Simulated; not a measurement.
# Geometry relaxation of CuF2 (part 1 of 3)

- system: CuF2 (6 atoms in the cell)
- method: DFT r2SCAN + D4+U, scalar-relativistic, plane waves, PAW, Ueff = 2 eV on Cu d, spin-polarised

The structure derives from an entry of the Crystallography Open Database. It belongs to a series of runs on one base structure; here: volume 11.438 Å³/atom. Figures and captions count atoms from 1; the log counts them from 0 in places.

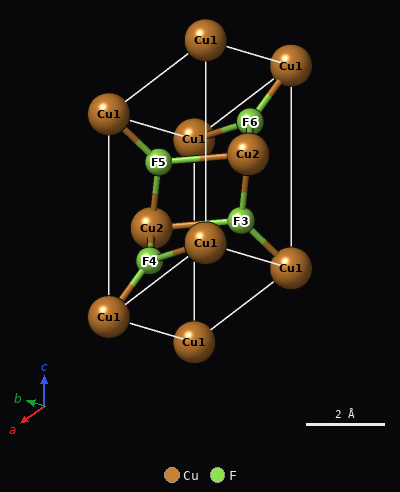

Fig. 1: The starting structure (ball-and-stick view of the cell of the calculation, seen at an oblique angle; atoms are numbered from 1 in the order of the input). An atom can appear more than once, as a periodic image. Near neighbours in the periodic cell (some may lie outside the picture): Cu has 6 F at 1.90 to 2.33 Å; F has 3 Cu at 1.90 to 2.33 Å.

## Results in brief

| quantity | value |
| --- | --- |
| outcome | converged |
| space group (tolerance 0.01 Å) | P2₁/c (14) |
| electrons treated | 66 |
| free energy | −16500.7692 eV |
| dispersion energy | −0.3918 eV |
| Fermi energy | 6.220 eV |
| gap on the k-point mesh | 2.29 eV |
| net moment of the cell | 0.00 μB |
| integrated absolute moment | 1.89 μB |
| pressure | −0.72 GPa |
| final volume | 68.63 Å³ |
| largest force (length of the vector) at the end | 0.004 eV/Å |
| final cell | a = 3.325 Å, b = 4.530 Å, c = 5.316 Å, α = 90.00°, β = 121.02°, γ = 90.00° |
| hardware | 4 threads of Arm Neoverse V1, 24 GiB of memory available, shared host |
| wall time | 3.3 min (CPU time 13 min) |
| peak memory | 1.4 GiB |

## The input
```yaml
crystal:
  lattice:
    - [3.3235750257, -1.5e-07, 0.0249045913]
    - [-2.377e-07, 4.5299964275, -4.39e-07]
    - [-2.748326419, -3.036e-07, 4.5375168056]
  atoms:
    - { symbol: Cu, position: [0.0, 0.0, 0.0], spin: 0.86 }
    - { symbol: Cu, position: [0.0, 0.5, 0.5], spin: -0.86 }
    - { symbol: F, position: [0.2477860226, 0.3028689088, 0.2887167785] }
    - { symbol: F, position: [0.7522141368, 0.8028686152, 0.2112834204] }
    - { symbol: F, position: [0.7522139774, 0.6971310912, 0.7112832215] }
    - { symbol: F, position: [0.2477858632, 0.1971313848, 0.7887165796] }
basis:
  ecutwfc: 500
  ecutrho_ratio: 4
kpoints:
  mp_grid: { grid: [8, 6, 6] }
hamiltonian:
  xc: r2scan
  dispersion: d4
  hubbard:
    sites:
      - { species: Cu, l: d, u_eff: 2.0, starting_ns: start.occupation_matrices }
    ns_hold: { iters: 6 }
scf:
  occupations: { method: gaussian, width: 0.05 }
  lower_state_search: "off"
output:
  forces: true
  stress: true
  eigenvalues: true
  populations: true
magnetization:
  spin_polarized: true
relax:
  f_tol: 0.01
  max_steps: 40
  cell: { stress_tol: 0.1, fix: [volume] }
```

Command:
```bash
dft run input.yaml --threads 4 --pin off --max-ram 8192MiB --backend cpu --events-out ev --progress --plain --runs-dir out
```

## Log
```
Cu: projections on atomic orbitals take those of the free atom [Ne] 3s2 3p6 3d10 4s1, of charge +0.00 (hamiltonian.pseudopotentials.projection_atoms); the dataset's partial waves leave at most 2.0e-6 of an orbital's norm unspanned inside its sphere
F: projections on atomic orbitals take those of the free atom [He] 2s2 2p5, of charge +0.00 (hamiltonian.pseudopotentials.projection_atoms); the dataset's partial waves leave at most 1.6e-8 of an orbital's norm unspanned inside its sphere
hamiltonian.hubbard.sites[].starting_ns: atoms 0, 1 take their starting occupation matrices from start.occupation_matrices, whose run converged (SHA-256 )
Engine: dft, aarch64-unknown-linux-gnu
Pseudopotentials: kind: paw
Pseudopotential: Cu, paw, valence charge 19, recommended cutoff 500 eV (meta_gga), Cu.paw
Pseudopotential: F, paw, valence charge 7, recommended cutoff 500 eV (meta_gga), F.paw
Functional definition: r2SCAN
  parameter k0 = 0.174
  parameter k1 = 0.065
  parameter a1 = 4.9479
  exchange = r2scan_x(k0 = k0, k1 = k1, a1 = a1)
  correlation = r2scan_c
Crystal: 6 atoms, lattice volume = 68.626 Å³
Basis set: ecut = 500 eV, 1751 PW (Γ), exchange–correlation on 100×144×160 points (64 copies of the dense FFT grid, shifted against one another)
Bands: 41, of which v1, the nominal top of the filled ones, is band 33 counted from 1 (32 counted from 0)
Symmetry: 2 space group operations
Space group: P-1 (ITA 2), of the structure as read, at distance tolerance 4.1e-5 Å
Magnetic group: BNS 14.79 (UNI 86), of the structure as read, at distance tolerance 4.1e-5 Å
k-points: 148 of 288
Non-local potential: Cu, projectors of the file, l = 0: 3, l = 1: 2, l = 2: 3, l = 3: 1
Non-local potential: F, projectors of the file, l = 0: 2, l = 1: 2, l = 2: 1
PAW form: soft (Blöchl's): semilocal exchange-correlation on the pseudo side does not see the compensation charge
PAW frozen core: Cu, regenerated for the run's functional (the file was generated under x = pbe(κ = 0.804, μ = 0.2195149727645171), c = pbe(β = 0.06672455060314922))
PAW frozen core: F, regenerated for the run's functional (the file was generated under x = pbe(κ = 0.804, μ = 0.2195149727645171), c = pbe(β = 0.06672455060314922))
PAW one-centre angular grid: Cu, 590 points (default); XC on 160 Gauss nodes
PAW one-centre angular grid: F, 302 points (default); XC on 160 Gauss nodes
Initial density: superposition of atomic densities (chi_scale 0.1, normalization cell, long waves kept (reshape's long-wave potential 0.01 eV rms))
Starting moments: Σ|m| = 1.72 μB on 2 of 6 sites
Starting magnetic order: altermagnet, d-wave, bulk spin-momentum locking; spin-degenerate plane through Γ normal to [0 1 0] of the run's lattice
Initial wavefunctions: pseudopotential atomic-orbital guess
Functional: x = r2scan, c = r2scan; τ floored in thin density (d = 2e-4 eV/Å³)
SCF iter   1: F=—  HF=-16505.491056 eV  |F-HF|=—  |Δ(HF+E_count)|=         —  Δρ=1.41e-1 (↑1.41e-1 ↓1.41e-1)  dr2=3.21e1  dr2_τ=5.45e-2  dr2_m=2.21e0  M=-0.000 μB ∫|m|=0.611 μB  β_m=0.30  ethr=3.10e-3  ⟨swp⟩=5.4  Hψ=44388  notcnv=0  defer=77
preconditioner: auto → Kerker (q_TF=auto, 2.711 Å⁻¹)  [metal: Δε(μ)=0.002 eV  Ē_g=17.801 eV  σ=0.050 eV  W_gap=0.03  n_scr=22 (ndim 8)  ℏωp=31.7 eV  f_vac=0.123  D(μ)=3.88/eV (n_scr^D=40)]
spin=Collinear: Kerker preconditioning applied to the charge; magnetization (m = ρ↑ − ρ↓) channel mixes plain (no charge-response kernel on spin).
SCF iter   2: F=—  HF=-16499.390354 eV  |F-HF|=—  |Δ(HF+E_count)|=    6.10e0  Δρ=3.75e-2 (↑3.75e-2 ↓3.75e-2)  dr2=1.89e0  dr2_τ=8.15e-2  dr2_m=2.01e-1  M=0.000 μB ∫|m|=1.483 μB  β_m=0.30  ethr=3.10e-3  ⟨swp⟩=3.0  Hψ=27344  notcnv=0  defer=806  κ⁻¹=1.0e0(r=1)
preconditioner: auto → Resta (q_TF=auto, 2.711 Å⁻¹)  ε∞=4.4  [insulator: Δε(μ)=0.437 eV  Ē_g=17.237 eV  σ=0.050 eV  W_gap=1.00  n_scr=22 (ndim 8)  ℏωp=31.7 eV  f_vac=0.122  D(μ)=0.00/eV (n_scr^D=0)  ε∞_Penn≈4.4]
spin=Collinear: Resta preconditioning applied to the charge; magnetization (m = ρ↑ − ρ↓) channel mixes plain (no charge-response kernel on spin).
SCF iter   3: F=—  HF=-16499.544433 eV  |F-HF|=—  |Δ(HF+E_count)|=   1.54e-1  Δρ=2.72e-2 (↑2.72e-2 ↓2.72e-2)  dr2=5.16e-1  dr2_τ=1.21e-2  dr2_m=2.01e-1  M=0.000 μB ∫|m|=1.665 μB  β_m=1.00  ethr=2.86e-3  ⟨swp⟩=3.0  Hψ=22120  notcnv=0  defer=818  κ⁻¹=2.8e-3(r=2)
SCF iter   4: F=—  HF=-16500.193673 eV  |F-HF|=—  |Δ(HF+E_count)|=   6.49e-1  Δρ=1.49e-2 (↑1.49e-2 ↓1.49e-2)  dr2=1.44e-1  dr2_τ=1.54e-3  dr2_m=6.44e-2  M=0.000 μB ∫|m|=1.853 μB  β_m=1.00  ethr=7.82e-4  ⟨swp⟩=3.0  Hψ=26266  notcnv=0  defer=822  κ⁻¹=1.1e-3(r=3)
SCF iter   5: F=—  HF=-16500.472137 eV  |F-HF|=—  |Δ(HF+E_count)|=   2.78e-1  Δρ=1.09e-2 (↑1.09e-2 ↓1.09e-2)  dr2=1.80e-1  dr2_τ=6.35e-4  dr2_m=5.77e-3  M=0.000 μB ∫|m|=1.895 μB  β_m=1.00  ethr=2.19e-4  ⟨swp⟩=2.0  Hψ=23726  notcnv=0  defer=822  κ⁻¹=2.6e-5(r=4)
SCF iter   6: F=—  HF=-16500.573739 eV  |F-HF|=—  |Δ(HF+E_count)|=   1.02e-1  Δρ=5.17e-3 (↑5.17e-3 ↓5.17e-3)  dr2=4.40e-2  dr2_τ=2.28e-4  dr2_m=2.86e-5  M=0.000 μB ∫|m|=1.896 μB  β_m=0.30  ethr=2.19e-4  ⟨swp⟩=2.0  Hψ=14744  notcnv=0  defer=820
Mixer restart at iter 6: flushing history
spin-set hold released at iteration 6 (site moments contracting): the magnetisation degrees of freedom join the quasi-Newton model from the next iteration; the mixer history was flushed
SCF iter   7: F=—  HF=-16500.670783 eV  |F-HF|=—  |Δ(HF+E_count)|=   9.70e-2  Δρ=4.17e-3 (↑4.17e-3 ↓4.17e-3)  dr2=2.90e-2  dr2_τ=1.23e-4  dr2_m=3.05e-4  M=0.000 μB ∫|m|=1.904 μB  β_m=0.30  ethr=6.66e-5  ⟨swp⟩=2.0  Hψ=12451  notcnv=0  defer=820  κ⁻¹=1.0e0(r=1)
Mixer restart at iter 7: flushing history
SCF iter   8: F=-16500.767275 eV  HF=-16500.762183 eV  |F-HF|=5.09e-3  |Δ(HF+E_count)|=         —  Δρ=1.47e-3 (↑1.47e-3 ↓1.47e-3)  dr2=8.47e-4  dr2_τ=3.96e-5  dr2_m=8.71e-4  M=0.000 μB ∫|m|=1.922 μB  β_m=0.30  ethr=4.40e-5  ⟨swp⟩=2.0  Hψ=23952  notcnv=0  defer=820
SCF iter   9: F=-16500.767709 eV  HF=-16500.764852 eV  |F-HF|=2.86e-3  |Δ(HF+E_count)|=   2.67e-3  Δρ=1.02e-3 (↑1.02e-3 ↓1.02e-3)  dr2=4.24e-4  dr2_τ=1.45e-5  dr2_m=3.60e-4  M=0.000 μB ∫|m|=1.921 μB  β_m=0.30  ethr=1.28e-6  ⟨swp⟩=2.2  Hψ=22280  notcnv=0  defer=820  κ⁻¹=1.0e0(r=1)
SCF iter  10: F=-16500.768064 eV  HF=-16500.767743 eV  |F-HF|=3.21e-4  |Δ(HF+E_count)|=   2.89e-3  Δρ=4.18e-4 (↑4.18e-4 ↓4.18e-4)  dr2=1.50e-4  dr2_τ=1.38e-6  dr2_m=4.48e-6  M=0.000 μB ∫|m|=1.919 μB  β_m=0.30  ethr=6.43e-7  ⟨swp⟩=2.0  Hψ=22564  notcnv=0  defer=820  κ⁻¹=7.0e-3(r=2)
SCF iter  11: F=-16500.768087 eV  HF=-16500.768094 eV  |F-HF|=6.84e-6  |Δ(HF+E_count)|=   3.51e-4  Δρ=1.34e-4 (↑1.34e-4 ↓1.34e-4)  dr2=2.35e-5  dr2_τ=2.06e-7  dr2_m=1.23e-6  M=0.000 μB ∫|m|=1.918 μB  β_m=0.30  ethr=2.28e-7  ⟨swp⟩=2.0  Hψ=21972  notcnv=0  defer=820  κ⁻¹=1.7e-3(r=3)
SCF iter  12: F=-16500.768092 eV  HF=-16500.768097 eV  |F-HF|=4.60e-6  |Δ(HF+E_count)|=   2.38e-6  Δρ=5.68e-5 (↑5.68e-5 ↓5.68e-5)  dr2=5.46e-6  dr2_τ=6.40e-8  dr2_m=2.87e-7  M=0.000 μB ∫|m|=1.918 μB  β_m=0.30  ethr=3.57e-8  ⟨swp⟩=1.0  Hψ=11320  notcnv=0  defer=820  κ⁻¹=1.7e-3(r=4)
SCF iter  13: F=-16500.768095 eV  HF=-16500.768094 eV  |F-HF|=1.60e-6  |Δ(HF+E_count)|=   3.10e-6  Δρ=2.72e-5 (↑2.72e-5 ↓2.72e-5)  dr2=3.74e-7  dr2_τ=6.88e-9  dr2_m=1.16e-7  M=0.000 μB ∫|m|=1.918 μB  β_m=0.30  ethr=8.27e-9  ⟨swp⟩=2.0  Hψ=17528  notcnv=0  defer=820  κ⁻¹=5.9e-5(r=5)
SCF iter  14: F=-16500.768095 eV  HF=-16500.768095 eV  |F-HF|=3.05e-7  |Δ(HF+E_count)|=   1.54e-6  Δρ=1.34e-5 (↑1.34e-5 ↓1.34e-5)  dr2=1.10e-7  dr2_τ=2.13e-9  dr2_m=4.13e-8  M=0.000 μB ∫|m|=1.918 μB  β_m=0.30  ethr=1.52e-10  ⟨swp⟩=9.8  Hψ=54533  notcnv=0  κ⁻¹=2.8e-5(r=6)
SCF iter  15: F=-16500.768096 eV  HF=-16500.768096 eV  |F-HF|=5.84e-8  |Δ(HF+E_count)|=   4.85e-7  Δρ=8.04e-6 (↑8.04e-6 ↓8.04e-6)  dr2=2.79e-8  dr2_τ=6.23e-10  dr2_m=1.82e-8  M=0.000 μB ∫|m|=1.918 μB  β_m=0.30  ethr=1.52e-10  ⟨swp⟩=5.0  Hψ=47811  notcnv=0  κ⁻¹=1.3e-6(r=7)
SCF iter  16: F=-16500.768096 eV  HF=-16500.768096 eV  |F-HF|=1.43e-9  |Δ(HF+E_count)|=   1.57e-7  Δρ=7.17e-6 (↑7.17e-6 ↓7.17e-6)  dr2=6.71e-8  dr2_τ=4.46e-10  dr2_m=3.84e-9  M=0.000 μB ∫|m|=1.918 μB  β_m=0.30  ethr=4.22e-11  ⟨swp⟩=4.8  Hψ=41922  notcnv=0  κ⁻¹=2.9e-7(r=8)
SCF iter  17: F=-16500.768096 eV  HF=-16500.768096 eV  |F-HF|=9.02e-9  |Δ(HF+E_count)|=   2.82e-8  Δρ=3.58e-6 (↑3.58e-6 ↓3.58e-6)  dr2=1.49e-8  dr2_τ=1.08e-10  dr2_m=1.03e-9  M=0.000 μB ∫|m|=1.918 μB  ethr=4.22e-11  ⟨swp⟩=5.0  Hψ=39469  notcnv=0
SCF 1 converged in 17 iterations: F = -16500.768096 eV  dr2 = 1.49e-8
  greatest PAW one-centre occupation: 1.000 electrons in one spin orbital (limit 2), on the Cu atom at site 1 (counted from 0), in its partial waves of l = 0
relax step   1: F+E_penalty+E_count = -16500.76809580 eV  Δ(F+E_penalty+E_count) = +0.000e0 eV  max|allowed force component| = 3.998e-2 eV/Å  Δτ_max = 0.0000 Å  P = -0.321 GPa  Ω = 68.626 Å³  fix = [volume]  reactions: volume -0.321 GPa  (17 SCF iters, dr2 threshold 1.00e-7 eV, accepted)
Initial density: handed on by an earlier stage of this run
Starting moments: Σ|m| = 1.72 μB on 2 of 6 sites; this step starts from the density that it was given
Initial wavefunctions: those handed on with the density
iter 1 solved again at ethr=4.92e-8 eV; its pass at ethr=3.10e-3 eV (dr2=3.25e-5 eV) is discarded
```
